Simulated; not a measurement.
# GdCl₃: crystal structure

GdCl₃ in the hexagonal space group P6₃/m, a = 7.324 Å and c = 4.048 Å. The picture shows the structure after relaxing cell and atoms with PBEsol.

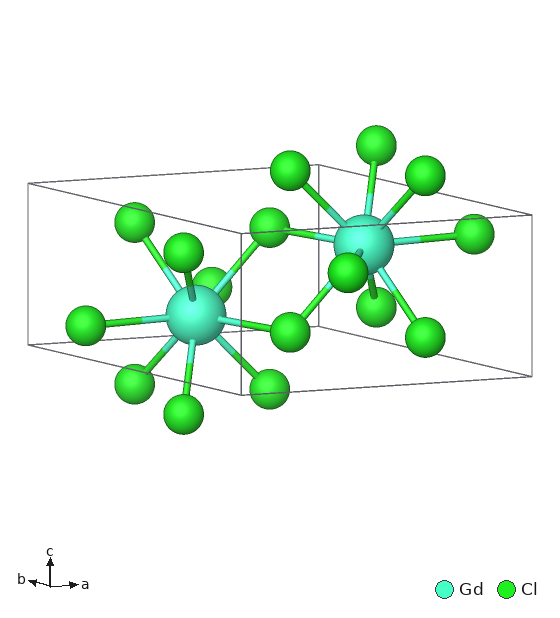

The frame is the conventional cell. Atoms beyond the cell are drawn where they complete the neighbours of those inside.

Around each Gd lie nine Cl, at the corners of a tricapped trigonal prism, 2.79–2.90 Å away. Each Cl is bound to three Gd. The bonds link all atoms into one three-dimensional net.

The conventional cell holds 2 formula units in 188.0 Å³, which makes a density of 4.66 g/cm³.

Cost of the run (cell relaxation, PBEsol, spin-polarised, GdCl3, 8 atoms, k-mesh 3×3×6, cutoff 420 eV): 35 s of wall time on 4 threads of Arm Neoverse V1, shared host.
